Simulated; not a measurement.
## Ta$_{2}$Si: geometry relaxation (part 1 of 3)

- system: Ta$_{2}$Si (slab, 24 atoms in the cell)
- method: DFT PBE, scalar-relativistic, plane waves, PAW, no spin polarisation

The structure derives from a Materials Project entry. The input holds or restrains some coordinates. Forces given for the steps count only the free coordinates. It belongs to a series of runs on one base structure; here: clean surface, atoms relaxed.

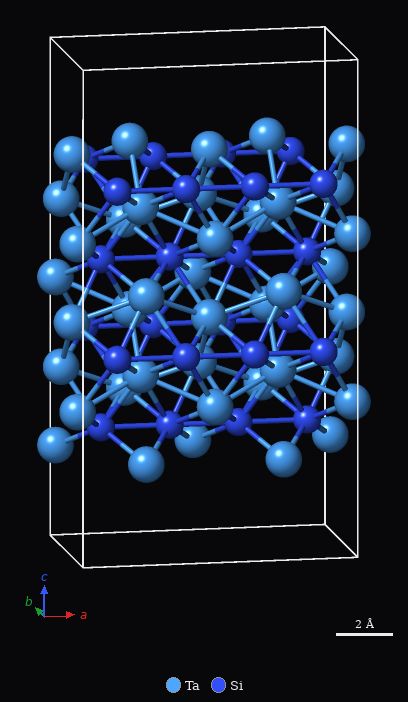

*The structure as given in the input (ball-and-stick view of the 2 × 1 repeat of the cell, with the vacuum cut short, seen slightly off an axis). An atom can appear more than once, as a periodic image.*

## The input
```yaml
crystal:
  lattice:
    - [5.04728244, 0.0, 0.0]
    - [0.0, 6.17552589, 0.0]
    - [0.0, 0.0, 29.2838372618]
  atoms:
    - { symbol: Ta, position: [0.5, 0.16359321, 0.3073367715] }
    - { symbol: Ta, position: [0.0, 0.83640679, 0.3073367715] }
    - { symbol: Si, position: [0.25, 0.5, 0.3418361512] }
    - { symbol: Si, position: [0.75, 0.5, 0.3418361512] }
    - { symbol: Ta, position: [0.5, 0.83640679, 0.3763355309] }
    - { symbol: Ta, position: [0.0, 0.16359321, 0.3763355309] }
    - { symbol: Ta, position: [0.0, 0.66359321, 0.4127793407] }
    - { symbol: Ta, position: [0.5, 0.33640679, 0.4127793407] }
    - { symbol: Si, position: [0.75, 0.0, 0.4472787204] }
    - { symbol: Si, position: [0.25, 0.0, 0.4472787204] }
    - { symbol: Ta, position: [0.0, 0.33640679, 0.4817780901] }
    - { symbol: Ta, position: [0.5, 0.66359321, 0.4817780901] }
    - { symbol: Ta, position: [0.5, 0.16359321, 0.5182219099] }
    - { symbol: Ta, position: [0.0, 0.83640679, 0.5182219099] }
    - { symbol: Si, position: [0.25, 0.5, 0.5527212796] }
    - { symbol: Si, position: [0.75, 0.5, 0.5527212796] }
    - { symbol: Ta, position: [0.5, 0.83640679, 0.5872206593] }
    - { symbol: Ta, position: [0.0, 0.16359321, 0.5872206593] }
    - { symbol: Ta, position: [0.0, 0.66359321, 0.6236644691] }
    - { symbol: Ta, position: [0.5, 0.33640679, 0.6236644691] }
    - { symbol: Si, position: [0.75, 0.0, 0.6581638488] }
    - { symbol: Si, position: [0.25, 0.0, 0.6581638488] }
    - { symbol: Ta, position: [0.0, 0.33640679, 0.6926632285] }
    - { symbol: Ta, position: [0.5, 0.66359321, 0.6926632285] }
basis:
  ecutwfc: 420.0
  fft_grid_basis: typed
kpoints:
  mp_grid: { grid: [5, 4, 1] }
hamiltonian:
  xc: pbe
  pseudopotentials: { kind: paw }
scf:
  occupations: { method: gaussian, width: 0.1 }
output:
  forces: true
  eigenvalues: true
efield:
  axis: 3
  dipole_correction: true
  ramp_width: 0.04
relax:
  adjacent_minimum: "off"
  f_tol: 0.04
  max_steps: 40
  constraints: [{ sites: [0, 1, 2, 3, 4, 5, 6, 7, 8, 9, 10, 11] }]
```

Launched with:
```bash
dft run input.yaml --threads 4 --pin off --max-ram 8847MiB --backend cpu --events-out ev --progress --plain --runs-dir out
```

## Log
```
Engine: dft, x86_64-unknown-linux-gnu
Pseudopotentials: kind: paw
Pseudopotential: Ta, paw, valence charge 13, recommended cutoff 420 eV (normal), Ta.paw
Pseudopotential: Si, paw, valence charge 4, recommended cutoff 420 eV (normal), Si.paw
Functional definition: PBE
  parameter kappa = 0.804
  parameter beta = 0.06672455060314922
  exchange = pbe_x(kappa = kappa, mu = beta*pi^2/3)
  correlation = pbe_c(beta = beta)
Crystal: 24 atoms, lattice volume = 912.766 Å³
Basis set: ecut = 420 eV, 17921 PW (Γ), exchange–correlation on 72×90×400 points (8 copies of the dense FFT grid, shifted against one another)
Bands: 144, of which v1, the nominal top of the filled ones, is band 120 counted from 1 (119 counted from 0)
Symmetry: 4 space group operations
k-points: 9 of 20
Non-local potential: Ta, projectors of the file, l = 0: 3, l = 1: 2, l = 2: 2, l = 3: 1
Non-local potential: Si, projectors of the file, l = 0: 2, l = 1: 2, l = 2: 2
PAW form: soft (Blöchl's): semilocal exchange-correlation on the pseudo side does not see the compensation charge
PAW one-centre angular grid: Ta, 590 points (default); XC on 64 Gauss nodes
PAW one-centre angular grid: Si, 110 points (default); XC on 64 Gauss nodes
Initial density: superposition of atomic densities (neutral atoms: chi_scale 0, normalization atom), corrected by the library's trained network
Initial wavefunctions: pseudopotential atomic-orbital guess
Functional: x = pbe(κ = 0.804, μ = 0.2195149727645171), c = pbe(β = 0.06672455060314922)
SCF iter   1: F=—  HF=-164001.902896 eV  |F-HF|=—  |Δ(HF+E_count)|=         —  Δρ=3.52e-3  dr2=2.68e-1  ethr=1.77e-3  p=0.000 e·Å  D=4.34e-14 V/Å  ΔV_dip=-0.00 eV  dr2_dipole=7.11e-8  V_vac-E_F(+/−)=3.87/3.87 eV  ⟨swp⟩=9.7  Hψ=6675  notcnv=0
efield: sawtooth ramp at fractional position 0.9800 (placed from the atoms, in the widest stretch of the axis that holds none; the zero of the levels goes with the place), width 0.0400; the density the first Hamiltonian is built on has a dipole p = 0.000 e·Å; the dipole correction subtracts the counter field D = 4.34e-14 V/Å, which shifts the + side's vacuum level by -0.00 eV against the − side's; the planar-averaged density in the ramp window peaks in size at 4.9e-6 e/Å³
preconditioner: auto → LDOS  [metal: Δε(μ)=0.014 eV  Ē_g=4.715 eV  σ=0.100 eV  W_gap=0.08  n_scr=158 (ndim 8)  ℏωp=13.0 eV  f_vac=0.495  D(μ)=31.11/eV (n_scr^D=228)  β→1.0]
SCF iter   2: F=—  HF=-164001.902754 eV  |F-HF|=—  |Δ(HF+E_count)|=   1.42e-4  Δρ=1.01e-3  dr2=1.88e-2  ethr=1.12e-4  p=-0.000 e·Å  D=-2.02e-6 V/Å  ΔV_dip=0.00 eV  dr2_dipole=3.00e-8  V_vac-E_F(+/−)=3.81/3.81 eV  ⟨swp⟩=2.1  Hψ=2031  notcnv=0  defer=23
SCF iter   3: F=—  HF=-164001.902066 eV  |F-HF|=—  |Δ(HF+E_count)|=   6.88e-4  Δρ=5.00e-4  dr2=6.46e-3  ethr=7.84e-6  p=-0.000 e·Å  D=-3.93e-6 V/Å  ΔV_dip=0.00 eV  dr2_dipole=1.25e-10  V_vac-E_F(+/−)=3.79/3.79 eV  ⟨swp⟩=2.1  Hψ=2154  notcnv=0  defer=23
SCF iter   4: F=—  HF=-164001.901093 eV  |F-HF|=—  |Δ(HF+E_count)|=   9.73e-4  Δρ=1.50e-4  dr2=9.19e-4  ethr=2.69e-6  p=0.000 e·Å  D=5.80e-7 V/Å  ΔV_dip=-0.00 eV  dr2_dipole=1.27e-9  V_vac-E_F(+/−)=3.78/3.78 eV  ⟨swp⟩=2.0  Hψ=2076  notcnv=0  defer=23
SCF iter   5: F=—  HF=-164001.901074 eV  |F-HF|=—  |Δ(HF+E_count)|=   1.99e-5  Δρ=6.62e-5  dr2=2.33e-4  ethr=3.83e-7  p=-0.000 e·Å  D=-1.86e-6 V/Å  ΔV_dip=0.00 eV  dr2_dipole=2.12e-8  V_vac-E_F(+/−)=3.77/3.77 eV  ⟨swp⟩=2.0  Hψ=1627  notcnv=0  defer=22
SCF iter   6: F=-164001.901062 eV  HF=-164001.901071 eV  |F-HF|=8.20e-6  |Δ(HF+E_count)|=   2.93e-6  Δρ=2.62e-5  dr2=1.96e-5  ethr=1.67e-8  p=0.000 e·Å  D=2.73e-7 V/Å  ΔV_dip=-0.00 eV  dr2_dipole=1.22e-9  V_vac-E_F(+/−)=3.76/3.76 eV  ⟨swp⟩=16.2  Hψ=7032  notcnv=0
SCF 1 converged in 6 iterations: F = -164001.901062 eV  dr2 = 1.96e-5
  greatest PAW one-centre occupation: 0.999 electrons in one spin orbital (limit 2), on the Ta atom at site 11 (counted from 0), in its partial waves of l = 0
relax step   1: F+E_penalty+E_count = -164001.90106246 eV  Δ(F+E_penalty+E_count) = +0.000e0 eV  max|allowed force component| = 1.668e0 eV/Å  Δτ_max = 0.0000 Å  (6 SCF iters, dr2 threshold 4.00e-5 eV, accepted)
Initial density: handed on by an earlier stage of this run
Initial wavefunctions: those handed on with the density
SCF iter   1: F=—  HF=-164002.824841 eV  |F-HF|=—  |Δ(HF+E_count)|=         —  Δρ=1.00e-2  dr2=1.21e1  ethr=3.10e-3  p=-0.000 e·Å  D=-1.37e-6 V/Å  ΔV_dip=0.00 eV  dr2_dipole=5.94e0  V_vac-E_F(+/−)=3.81/3.81 eV  ⟨swp⟩=5.7  Hψ=2717  notcnv=0  defer=105
efield: sawtooth ramp at fractional position 0.9800 (handed on by an earlier solve), width 0.0400; the density the first Hamiltonian is built on has a dipole p = -0.000 e·Å; the dipole correction subtracts the counter field D = -1.37e-6 V/Å, which shifts the + side's vacuum level by +0.00 eV against the − side's; the planar-averaged density in the ramp window peaks in size at 2.5e-6 e/Å³
preconditioner: auto → LDOS  [metal: Δε(μ)=0.019 eV  Ē_g=4.763 eV  σ=0.100 eV  W_gap=0.11  n_scr=158 (ndim 8)  ℏωp=13.0 eV  f_vac=0.502  D(μ)=28.80/eV (n_scr^D=196)  β→1.0]
SCF iter   2: F=—  HF=-164002.782600 eV  |F-HF|=—  |Δ(HF+E_count)|=   4.22e-2  Δρ=9.92e-3  dr2=4.71e0  ethr=3.10e-3  p=0.003 e·Å  D=6.36e-4 V/Å  ΔV_dip=-0.02 eV  dr2_dipole=1.52e0  V_vac-E_F(+/−)=3.70/3.72 eV  ⟨swp⟩=3.0  Hψ=1890  notcnv=0  defer=105
SCF iter   3: F=—  HF=-164002.490213 eV  |F-HF|=—  |Δ(HF+E_count)|=   2.92e-1  Δρ=1.19e-3  dr2=2.95e-2  ethr=1.96e-3  p=-0.008 e·Å  D=-1.59e-3 V/Å  ΔV_dip=0.05 eV  dr2_dipole=1.05e-3  V_vac-E_F(+/−)=3.80/3.76 eV  ⟨swp⟩=2.2  Hψ=1549  notcnv=0  defer=109
SCF iter   4: F=—  HF=-164002.479679 eV  |F-HF|=—  |Δ(HF+E_count)|=   1.05e-2  Δρ=6.25e-4  dr2=1.03e-2  ethr=1.23e-5  p=-0.012 e·Å  D=-2.45e-3 V/Å  ΔV_dip=0.07 eV  dr2_dipole=2.52e-4  V_vac-E_F(+/−)=3.83/3.76 eV  ⟨swp⟩=3.1  Hψ=2686  notcnv=0  defer=107
SCF iter   5: F=—  HF=-164002.479261 eV  |F-HF|=—  |Δ(HF+E_count)|=   4.19e-4  Δρ=1.70e-4  dr2=2.24e-3  ethr=4.31e-6  p=-0.017 e·Å  D=-3.33e-3 V/Å  ΔV_dip=0.10 eV  dr2_dipole=8.84e-4  V_vac-E_F(+/−)=3.85/3.75 eV  ⟨swp⟩=2.0  Hψ=2051  notcnv=0  defer=107
SCF iter   6: F=—  HF=-164002.479382 eV  |F-HF|=—  |Δ(HF+E_count)|=   1.21e-4  Δρ=6.43e-5  dr2=1.19e-4  ethr=9.33e-7  p=-0.019 e·Å  D=-3.75e-3 V/Å  ΔV_dip=0.11 eV  dr2_dipole=4.03e-5  V_vac-E_F(+/−)=3.86/3.75 eV  ⟨swp⟩=2.0  Hψ=1235  notcnv=0  defer=107
SCF iter   7: F=-164002.479379 eV  HF=-164002.479387 eV  |F-HF|=8.12e-6  |Δ(HF+E_count)|=   4.89e-6  Δρ=2.63e-5  dr2=1.93e-5  ethr=4.17e-8  p=-0.021 e·Å  D=-4.12e-3 V/Å  ΔV_dip=0.12 eV  dr2_dipole=9.08e-8  V_vac-E_F(+/−)=3.87/3.75 eV  ⟨swp⟩=16.9  Hψ=7279  notcnv=0
SCF 2 converged in 7 iterations: F = -164002.479379 eV  dr2 = 1.93e-5
  greatest PAW one-centre occupation: 0.999 electrons in one spin orbital (limit 2), on the Ta atom at site 19 (counted from 0), in its partial waves of l = 0
relax step   2: F+E_penalty+E_count = -164002.47937868 eV  Δ(F+E_penalty+E_count) = -5.783e-1 eV  max|allowed force component| = 8.815e-1 eV/Å  Δτ_max = 0.1987 Å  (7 SCF iters, dr2 threshold 1.00e-4 eV, accepted)
iter 1 solved again at ethr=5.38e-4 eV; its pass at ethr=3.10e-3 eV (dr2=1.29e0 eV) is discarded
SCF iter   1: F=—  HF=-164002.945458 eV  |F-HF|=—  |Δ(HF+E_count)|=         —  Δρ=8.14e-3  dr2=1.36e0  ethr=5.38e-4  p=-0.021 e·Å  D=-4.12e-3 V/Å  ΔV_dip=0.12 eV  dr2_dipole=8.94e-2  V_vac-E_F(+/−)=3.86/3.74 eV  ⟨swp⟩=2.1  Hψ=4907  notcnv=0  defer=96
efield: sawtooth ramp at fractional position 0.9800 (handed on by an earlier solve), width 0.0400; the density the first Hamiltonian is built on has a dipole p = -0.021 e·Å; the dipole correction subtracts the counter field D = -4.12e-3 V/Å, which shifts the + side's vacuum level by +0.12 eV against the − side's; the planar-averaged density in the ramp window peaks in size at 4.8e-6 e/Å³
preconditioner: auto → LDOS  [metal: Δε(μ)=0.009 eV  Ē_g=4.786 eV  σ=0.100 eV  W_gap=0.05  n_scr=158 (ndim 8)  ℏωp=13.0 eV  f_vac=0.502  D(μ)=23.38/eV (n_scr^D=154)  β→1.0]
SCF iter   2: F=—  HF=-164002.804531 eV  |F-HF|=—  |Δ(HF+E_count)|=   1.41e-1  Δρ=2.86e-3  dr2=1.43e-1  ethr=5.38e-4  p=-0.009 e·Å  D=-1.85e-3 V/Å  ΔV_dip=0.05 eV  dr2_dipole=3.82e-3  V_vac-E_F(+/−)=3.81/3.75 eV  ⟨swp⟩=3.0  Hψ=2302  notcnv=0  defer=96
SCF iter   3: F=—  HF=-164002.784472 eV  |F-HF|=—  |Δ(HF+E_count)|=   2.01e-2  Δρ=1.21e-3  dr2=4.14e-2  ethr=5.95e-5  p=-0.017 e·Å  D=-3.32e-3 V/Å  ΔV_dip=0.10 eV  dr2_dipole=9.36e-4  V_vac-E_F(+/−)=3.85/3.76 eV  ⟨swp⟩=3.0  Hψ=2522  notcnv=0  defer=100
SCF iter   4: F=—  HF=-164002.777186 eV  |F-HF|=—  |Δ(HF+E_count)|=   7.29e-3  Δρ=4.11e-4  dr2=4.51e-3  ethr=1.73e-5  p=-0.020 e·Å  D=-3.88e-3 V/Å  ΔV_dip=0.11 eV  dr2_dipole=4.70e-4  V_vac-E_F(+/−)=3.87/3.75 eV  ⟨swp⟩=2.1  Hψ=1940  notcnv=0  defer=101
SCF iter   5: F=—  HF=-164002.776714 eV  |F-HF|=—  |Δ(HF+E_count)|=   4.72e-4  Δρ=1.26e-4  dr2=7.24e-4  ethr=1.88e-6  p=-0.021 e·Å  D=-4.20e-3 V/Å  ΔV_dip=0.12 eV  dr2_dipole=1.62e-4  V_vac-E_F(+/−)=3.88/3.75 eV  ⟨swp⟩=2.0  Hψ=2094  notcnv=0  defer=101
SCF iter   6: F=—  HF=-164002.776695 eV  |F-HF|=—  |Δ(HF+E_count)|=   1.93e-5  Δρ=4.25e-5  dr2=9.45e-5  ethr=3.02e-7  p=-0.023 e·Å  D=-4.48e-3 V/Å  ΔV_dip=0.13 eV  dr2_dipole=2.62e-5  V_vac-E_F(+/−)=3.89/3.75 eV  ⟨swp⟩=2.0  Hψ=1640  notcnv=0  defer=101
SCF iter   7: F=-164002.776678 eV  HF=-164002.776695 eV  |F-HF|=1.67e-5  |Δ(HF+E_count)|=   1.97e-7  Δρ=1.79e-5  dr2=1.69e-5  ethr=2.02e-8  p=-0.024 e·Å  D=-4.70e-3 V/Å  ΔV_dip=0.14 eV  dr2_dipole=3.46e-6  V_vac-E_F(+/−)=3.89/3.76 eV  ⟨swp⟩=17.3  Hψ=7328  notcnv=0
SCF 3 converged in 7 iterations: F = -164002.776678 eV  dr2 = 1.69e-5
relax step   3: F+E_penalty+E_count = -164002.77667827 eV  Δ(F+E_penalty+E_count) = -2.973e-1 eV  max|allowed force component| = 5.505e-1 eV/Å  Δτ_max = 0.1828 Å  (7 SCF iters, dr2 threshold 4.86e-5 eV, accepted)
SCF iter   1: F=—  HF=-164002.862473 eV  |F-HF|=—  |Δ(HF+E_count)|=         —  Δρ=3.93e-3  dr2=9.61e-1  ethr=1.09e-3  p=-0.024 e·Å  D=-4.70e-3 V/Å  ΔV_dip=0.14 eV  dr2_dipole=1.37e-1  V_vac-E_F(+/−)=3.88/3.74 eV  ⟨swp⟩=4.6  Hψ=2382  notcnv=0  defer=117
efield: sawtooth ramp at fractional position 0.9800 (handed on by an earlier solve), width 0.0400; the density the first Hamiltonian is built on has a dipole p = -0.024 e·Å; the dipole correction subtracts the counter field D = -4.70e-3 V/Å, which shifts the + side's vacuum level by +0.14 eV against the − side's; the planar-averaged density in the ramp window peaks in size at 5.1e-6 e/Å³
preconditioner: auto → LDOS  [metal: Δε(μ)=0.010 eV  Ē_g=4.755 eV  σ=0.100 eV  W_gap=0.06  n_scr=158 (ndim 8)  ℏωp=13.0 eV  f_vac=0.500  D(μ)=22.82/eV (n_scr^D=148)  β→1.0]
SCF iter   2: F=—  HF=-164002.808819 eV  |F-HF|=—  |Δ(HF+E_count)|=   5.37e-2  Δρ=1.70e-3  dr2=7.48e-2  ethr=4.00e-4  p=-0.021 e·Å  D=-4.16e-3 V/Å  ΔV_dip=0.12 eV  dr2_dipole=7.10e-4  V_vac-E_F(+/−)=3.87/3.75 eV  ⟨swp⟩=2.2  Hψ=2021  notcnv=0  defer=112
SCF iter   3: F=—  HF=-164002.799874 eV  |F-HF|=—  |Δ(HF+E_count)|=   8.95e-3  Δρ=6.07e-4  dr2=1.18e-2  ethr=3.12e-5  p=-0.016 e·Å  D=-3.15e-3 V/Å  ΔV_dip=0.09 eV  dr2_dipole=4.38e-4  V_vac-E_F(+/−)=3.84/3.75 eV  ⟨swp⟩=3.0  Hψ=2270  notcnv=0  defer=112
SCF iter   4: F=—  HF=-164002.797985 eV  |F-HF|=—  |Δ(HF+E_count)|=   1.89e-3  Δρ=1.58e-4  dr2=7.30e-4  ethr=4.90e-6  p=-0.015 e·Å  D=-2.98e-3 V/Å  ΔV_dip=0.09 eV  dr2_dipole=8.14e-5  V_vac-E_F(+/−)=3.84/3.75 eV  ⟨swp⟩=2.2  Hψ=1774  notcnv=0  defer=112
SCF iter   5: F=-164002.797998 eV  HF=-164002.798022 eV  |F-HF|=2.37e-5  |Δ(HF+E_count)|=   3.67e-5  Δρ=4.75e-5  dr2=5.04e-5  ethr=3.53e-8  p=-0.014 e·Å  D=-2.70e-3 V/Å  ΔV_dip=0.08 eV  dr2_dipole=3.71e-7  V_vac-E_F(+/−)=3.83/3.75 eV  ⟨swp⟩=15.9  Hψ=8009  notcnv=0
SCF 4 converged in 5 iterations: F = -164002.797998 eV  dr2 = 5.04e-5
  greatest PAW one-centre occupation: 0.999 electrons in one spin orbital (limit 2), on the Ta atom at site 23 (counted from 0), in its partial waves of l = 0
relax step   4: F+E_penalty+E_count = -164002.79799812 eV  Δ(F+E_penalty+E_count) = -2.132e-2 eV  max|allowed force component| = 4.828e-1 eV/Å  Δτ_max = 0.0919 Å  (5 SCF iters, dr2 threshold 8.46e-5 eV, accepted)
```

The PBE relaxation behind this (24 atoms in its input) took 3.9 min of wall time on 4 threads of AMD EPYC 7R43 (Zen 3), with a peak memory of 3 GiB. The host was shared, so the time is rough. The program was a development build.
